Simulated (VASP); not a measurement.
**Run report: MnSi, geometry relaxation (part 1 of 3)**

System: MnSi (8 atoms in the cell).
Method: Kohn-Sham DFT of a periodic cell, LDA, VASP PAW LDA potentials, recommended, spin-polarised (VASP 6.6.1).

The structure derives from an entry of the Crystallography Open Database.

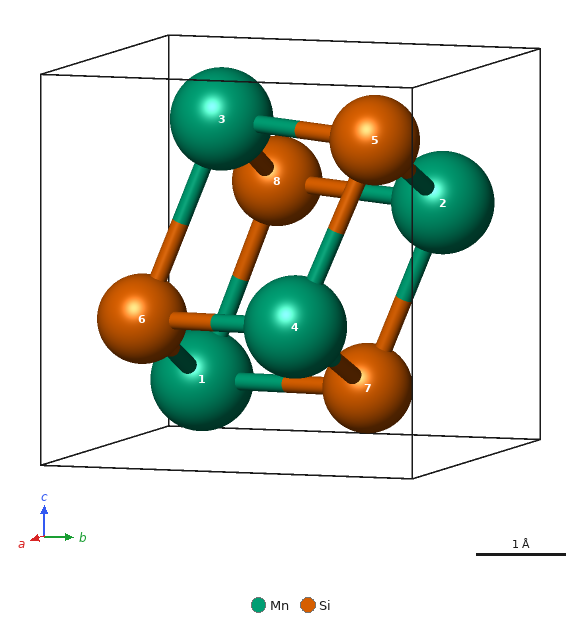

*The input geometry (ball-and-stick view of the cell of the calculation, seen slightly off an axis; atoms are numbered from 1 in the order of the input).*

Near neighbours in the crystal (not all of them lie inside the picture): Mn has 7 Si at 2.24 to 2.46 Å; Si has 7 Mn at 2.24 to 2.46 Å.

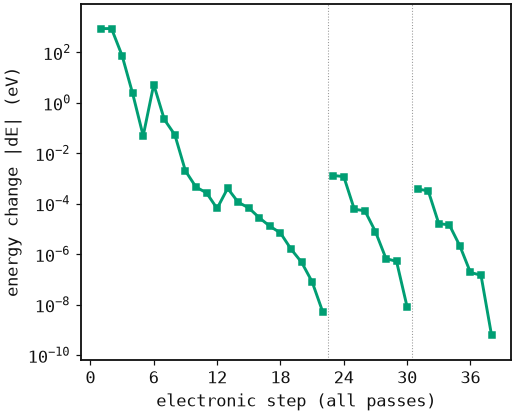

*Convergence of the self-consistent field: energy change |dE| against the electronic step. Each stretch between dotted lines is the SCF of one geometry step of a relaxation.*

The 3 ionic steps take 8 to 22 electronic steps each. The density is held fixed in the first few steps, and dE rises again when its update begins.

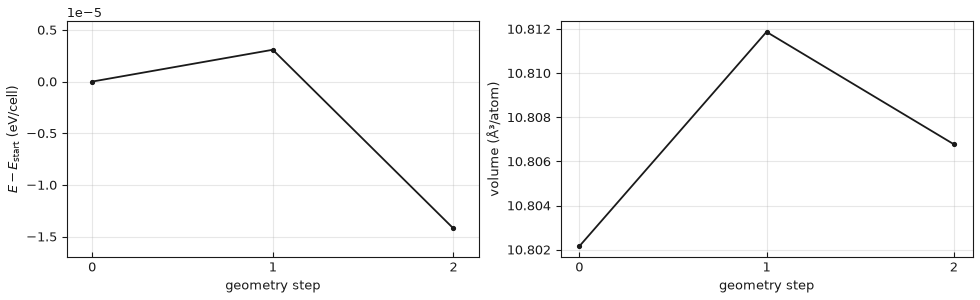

*Progress of the relaxation, step by step (steps are counted from 0).*

Over 2 geometry steps the energy falls by next to nothing (0.0 meV per cell of the calculation). Largest force component: 0.0042 eV/Å at the start, 0.0022 eV/Å at the end. No atom moves by more than 0.005 Å. The lattice vectors keep their values. The space group stays P2_13 (No. 198). (Atoms are counted from 1 in the order of the input.)

The input and output of the run follow.

INCAR:
```
SYSTEM = MnSi
  PREC = Accurate
  ENCUT = 600
  EDIFF = 1E-7
  ISMEAR = 1
  SIGMA = 0.1
  LREAL = .False.
  LASPH = .True.
  NELM = 150
  ALGO = Normal
  ISIF = 3
  LWAVE = .False.
  LCHARG = .False.
  ISPIN = 2
  MAGMOM = 3.5 3.5 -3.5 -3.5 0 0 0 0
  LORBIT = 11
  LMAXMIX = 4
  GGA = CA
  IBRION = 2
  NSW = 90
  EDIFFG = -0.005
  AMIX = 0.2
  BMIX = 1E-4
  AMIX_MAG = 0.8
  BMIX_MAG = 1E-4
  KPAR = 4
```

KPOINTS:
```
regular mesh
0
Gamma
  8 8 8
  0 0 0
```

POSCAR:
```
MnSi                                    
1.0
    4.4211300604      0.0000000000      0.0000000000
    0.0000000000      4.4211307280      0.0000000000
    0.0000000000      0.0000000000      4.4211325422
  Mn              Si            
     4     4
Direct
     0.1377585599562691    0.1377607113340523    0.1377587851176250
     0.3622414400437309    0.8622392886659477    0.6377587851176250
     0.6377585599562692    0.3622392886659477    0.8622412148823750
     0.8622414400437308    0.6377607113340523    0.3622412148823750
     0.8455612039824770    0.8455581905799346    0.8455600381396627
     0.6544387960175230    0.1544418094200652    0.3455600381396627
     0.3455612039824770    0.6544418094200654    0.1544399618603373
     0.1544387960175230    0.3455581905799347    0.6544399618603373
```

Command:
```bash
cat potpaw_LDA.64/Mn_pv/POTCAR potpaw_LDA.64/Si/POTCAR > POTCAR
mpirun -np 4 vasp_std > vasp.out
```

OSZICAR:
```
N       E                     dE             d eps       ncg     rms          rms(c)
DAV:   1     0.863303909958E+03    0.86330E+03   -0.40065E+04 20008   0.227E+03
DAV:   2     0.237409987641E+01   -0.86093E+03   -0.84380E+03 20000   0.636E+02
DAV:   3    -0.713380104038E+02   -0.73712E+02   -0.72028E+02 24768   0.185E+02
DAV:   4    -0.736676360598E+02   -0.23296E+01   -0.23084E+01 23744   0.332E+01
DAV:   5    -0.737159767037E+02   -0.48341E-01   -0.48325E-01 24512   0.531E+00    0.449E+01
DAV:   6    -0.684835914365E+02    0.52324E+01   -0.65672E+01 26744   0.548E+01    0.146E+01
DAV:   7    -0.686998930486E+02   -0.21630E+00   -0.23495E+00 25712   0.118E+01    0.111E+01
DAV:   8    -0.687528860739E+02   -0.52993E-01   -0.27156E+00 26968   0.110E+01    0.347E+00
DAV:   9    -0.687548708555E+02   -0.19848E-02   -0.45745E-01 24024   0.439E+00    0.119E+00
DAV:  10    -0.687544173653E+02    0.45349E-03   -0.53750E-02 26072   0.149E+00    0.664E-01
DAV:  11    -0.687546843423E+02   -0.26698E-03   -0.12994E-02 27632   0.693E-01    0.444E-01
DAV:  12    -0.687547485297E+02   -0.64187E-04   -0.81263E-03 25600   0.546E-01    0.252E-01
DAV:  13    -0.687551513154E+02   -0.40279E-03   -0.34760E-03 27064   0.502E-01    0.108E-01
DAV:  14    -0.687552641954E+02   -0.11288E-03   -0.69149E-04 28760   0.194E-01    0.700E-02
DAV:  15    -0.687553318598E+02   -0.67664E-04   -0.51142E-04 29928   0.169E-01    0.424E-02
DAV:  16    -0.687553592429E+02   -0.27383E-04   -0.20084E-04 31080   0.104E-01    0.287E-02
DAV:  17    -0.687553719504E+02   -0.12707E-04   -0.94552E-05 32104   0.699E-02    0.203E-02
DAV:  18    -0.687553788398E+02   -0.68894E-05   -0.89944E-05 30888   0.798E-02    0.821E-03
DAV:  19    -0.687553804265E+02   -0.15867E-05   -0.15521E-05 30608   0.288E-02    0.471E-03
DAV:  20    -0.687553809041E+02   -0.47764E-06   -0.87104E-06 24944   0.227E-02    0.219E-03
DAV:  21    -0.687553809844E+02   -0.80256E-07   -0.14851E-06 24680   0.826E-03    0.531E-04
DAV:  22    -0.687553809896E+02   -0.52260E-08   -0.10723E-07 11160   0.223E-03
   1 F= -.68755381E+02 E0= -.68755235E+02  d E =-.687554E+02  mag=    -0.0000
       N       E                     dE             d eps       ncg     rms          rms(c)
DAV:   1    -0.687566773452E+02   -0.12964E-02   -0.20846E-02 20176   0.146E+00    0.353E-01
DAV:   2    -0.687554984770E+02    0.11789E-02   -0.10554E-02 22160   0.734E-01    0.593E-02
DAV:   3    -0.687554390257E+02    0.59451E-04   -0.34759E-04 22576   0.132E-01    0.529E-02
DAV:   4    -0.687553868359E+02    0.52190E-04   -0.22755E-04 21288   0.572E-02    0.260E-02
DAV:   5    -0.687553790835E+02    0.77524E-05   -0.42352E-05 22720   0.465E-02    0.111E-02
DAV:   6    -0.687553784214E+02    0.66212E-06   -0.26724E-06 22496   0.138E-02    0.555E-03
DAV:   7    -0.687553779064E+02    0.51501E-06   -0.39033E-06 20384   0.798E-03    0.123E-03
DAV:   8    -0.687553779145E+02   -0.80945E-08   -0.32697E-07 18264   0.366E-03
   2 F= -.68755378E+02 E0= -.68755227E+02  d E =0.307511E-05  mag=    -0.0000
       N       E                     dE             d eps       ncg     rms          rms(c)
DAV:   1    -0.687557512226E+02   -0.37332E-03   -0.57186E-03 20144   0.765E-01    0.185E-01
DAV:   2    -0.687554280892E+02    0.32313E-03   -0.28822E-03 22128   0.383E-01    0.310E-02
DAV:   3    -0.687554119851E+02    0.16104E-04   -0.93498E-05 22496   0.688E-02    0.276E-02
DAV:   4    -0.687553976269E+02    0.14358E-04   -0.62358E-05 21216   0.300E-02    0.134E-02
DAV:   5    -0.687553955334E+02    0.20935E-05   -0.11347E-05 22608   0.240E-02    0.585E-03
DAV:   6    -0.687553953466E+02    0.18683E-06   -0.71206E-07 20144   0.713E-03    0.293E-03
DAV:   7    -0.687553952018E+02    0.14482E-06   -0.10937E-06 20176   0.450E-03    0.649E-04
DAV:   8    -0.687553952024E+02   -0.60754E-09   -0.78840E-08 10488   0.202E-03
   3 F= -.68755395E+02 E0= -.68755247E+02  d E =-.142128E-04  mag=    -0.0000
```

Parts of OUTCAR:
```
SYSTEM = MnSi
   PREC = Accurate
   ENCUT = 600
   EDIFF = 1E-7
   ISMEAR = 1
   LREAL = .False.
   LASPH = .True.
   NELM = 150
   ISIF = 3
   ISPIN = 2
   LORBIT = 11
   GGA = CA
   IBRION = 2
   NSW = 90
   EDIFFG = -0.005
   AMIX = 0.2
   AMIX_MAG = 0.8

 ion  position               nearest neighbor table
   1  0.138  0.138  0.138-   5 2.24   8 2.33   7 2.33   6 2.33   8 2.46   6 2.46   7 2.46   3 2.71
                             3 2.71   4 2.71   4 2.71   2 2.71   2 2.71
   2  0.362  0.862  0.638-   6 2.24   7 2.33   8 2.33   5 2.33   7 2.46   5 2.46   8 2.46   4 2.71
                             4 2.71   3 2.71   3 2.71   1 2.71   1 2.71
   3  0.638  0.362  0.862-   7 2.24   6 2.33   5 2.33   8 2.33   6 2.46   8 2.46   5 2.46   1 2.71
                             1 2.71   2 2.71   2 2.71   4 2.71   4 2.71
   4  0.862  0.638  0.362-   8 2.24   5 2.33   6 2.33   7 2.33   5 2.46   7 2.46   6 2.46   2 2.71
                             2 2.71   1 2.71   1 2.71   3 2.71   3 2.71
   5  0.846  0.846  0.846-   1 2.24   4 2.33   3 2.33   2 2.33   4 2.46   2 2.46   3 2.46   8 2.73
                             8 2.73   7 2.73   7 2.73   6 2.73   6 2.73
   6  0.654  0.154  0.346-   2 2.24   3 2.33   4 2.33   1 2.33   3 2.46   1 2.46   4 2.46   7 2.73
                             7 2.73   8 2.73   8 2.73   5 2.73   5 2.73
   7  0.346  0.654  0.154-   3 2.24   2 2.33   1 2.33   4 2.33   2 2.46   4 2.46   1 2.46   6 2.73
                             6 2.73   5 2.73   5 2.73   8 2.73   8 2.73
   8  0.154  0.346  0.654-   4 2.24   1 2.33   2 2.33   3 2.33   1 2.46   3 2.46   2 2.46   5 2.73
                             5 2.73   6 2.73   6 2.73   7 2.73   7 2.73

  LATTYP: Found a simple cubic cell.
 ALAT       =     4.4211300604

  Lattice vectors:

 A1 = (   4.4211300604,   0.0000000000,   0.0000000000)
 A2 = (   0.0000000000,   4.4211307280,   0.0000000000)
 A3 = (   0.0000000000,   0.0000000000,   4.4211325422)

Analysis of symmetry for initial positions (statically):
=====================================================================
 Subroutine PRICEL returns:
 Original cell was already a primitive cell.

 Routine SETGRP: Setting up the symmetry group for a
 simple cubic supercell.

 Subroutine GETGRP returns: Found 12 space group operations
 (whereof  3 operations were pure point group operations)
 out of a pool of 48 trial point group operations.

The static configuration has the point symmetry C_3 .
 The point group associated with its full space group is T   .

Analysis of symmetry for dynamics (positions and initial velocities):
=====================================================================
 Subroutine PRICEL returns:
 Original cell was already a primitive cell.

 Routine SETGRP: Setting up the symmetry group for a
 simple cubic supercell.

 Subroutine GETGRP returns: Found 12 space group operations
 (whereof  3 operations were pure point group operations)
 out of a pool of 48 trial point group operations.

The dynamic configuration has the point symmetry C_3 .
 The point group associated with its full space group is T   .

Analysis of structural, dynamic, and magnetic symmetry:
=====================================================================
 Subroutine PRICEL returns:
 Original cell was already a primitive cell.

 Routine SETGRP: Setting up the symmetry group for a
 simple cubic supercell.

 Subroutine GETGRP returns: Found  4 space group operations
 (whereof  1 operations were pure point group operations)
 out of a pool of 48 trial point group operations.

The overall configuration has the point symmetry C_1 .
 The point group associated with its full space group is D_2 .

 Subroutine INISYM returns: Found  4 space group operations
 (whereof  1 operations are pure point group operations),
 and found     1 'primitive' translations

----------------------------------------------------------------------------------------

                                     Primitive cell

  volume of cell :      86.4172

  direct lattice vectors                    reciprocal lattice vectors
     4.421130060  0.000000000  0.000000000     0.226186515  0.000000000  0.000000000
     0.000000000  4.421130728  0.000000000     0.000000000  0.226186481  0.000000000
     0.000000000  0.000000000  4.421132542     0.000000000  0.000000000  0.226186388

  length of vectors
     4.421130060  4.421130728  4.421132542     0.226186515  0.226186481  0.226186388

  position of ions in fractional coordinates (direct lattice)
     0.137758560  0.137760711  0.137758785
     0.362241440  0.862239289  0.637758785
     0.637758560  0.362239289  0.862241215
     0.862241440  0.637760711  0.362241215
     0.845561204  0.845558191  0.845560038
     0.654438796  0.154441809  0.345560038
     0.345561204  0.654441809  0.154439962
     0.154438796  0.345558191  0.654439962

  ion indices of the primitive-cell ions
   primitive index   ion index
                 1           1
                 2           2
                 3           3
                 4           4
                 5           5
                 6           6
                 7           7
                 8           8

----------------------------------------------------------------------------------------

 KPOINTS: regular mesh

Automatic generation of k-mesh.
 Grid dimensions read from file:
 generate k-points for:    8    8    8

 Generating k-lattice:

  Cartesian coordinates                     Fractional coordinates (reciprocal lattice)
     0.028273314  0.000000000  0.000000000     0.125000000  0.000000000  0.000000000
     0.000000000  0.028273310  0.000000000     0.000000000  0.125000000  0.000000000
     0.000000000  0.000000000  0.028273298     0.000000000  0.000000000  0.125000000

  Length of vectors
     0.028273314  0.028273310  0.028273298

  Shift w.r.t. Gamma in fractional coordinates (k-lattice)
     0.000000000  0.000000000  0.000000000

 Subroutine IBZKPT returns following result:
 ===========================================

 Found    125 irreducible k-points:

 Following reciprocal coordinates:
            Coordinates               Weight
  0.000000  0.000000  0.000000      1.000000
  0.125000  0.000000  0.000000      2.000000
  0.000000  0.125000  0.000000      2.000000
  0.000000  0.000000  0.125000      2.000000
  0.250000  0.000000  0.000000      2.000000
  0.000000  0.250000  0.000000      2.000000
  0.000000  0.000000  0.250000      2.000000
  0.375000  0.000000  0.000000      2.000000
  0.000000  0.375000  0.000000      2.000000
  0.000000  0.000000  0.375000      2.000000
  0.500000  0.000000  0.000000      1.000000
  0.000000  0.500000  0.000000      1.000000
  0.000000  0.000000  0.500000      1.000000
  0.125000  0.125000  0.000000      4.000000
  0.000000  0.125000  0.125000      4.000000
  0.125000  0.000000  0.125000      4.000000
  0.250000  0.125000  0.000000      4.000000
  0.000000  0.250000  0.125000      4.000000
  0.125000  0.000000  0.250000      4.000000
 -0.125000  0.250000  0.000000      4.000000
 -0.250000  0.000000  0.125000      4.000000
  0.000000  0.125000  0.250000      4.000000
  0.375000  0.125000  0.000000      4.000000
  0.000000  0.375000  0.125000      4.000000
 [... further k-points ...]
```

The LDA cell relaxation behind this (8 atoms in its input) took 6 min of wall time on 4 MPI ranks of AMD EPYC 9R45 (Zen 5). The host was shared with other jobs, which can slow a run.
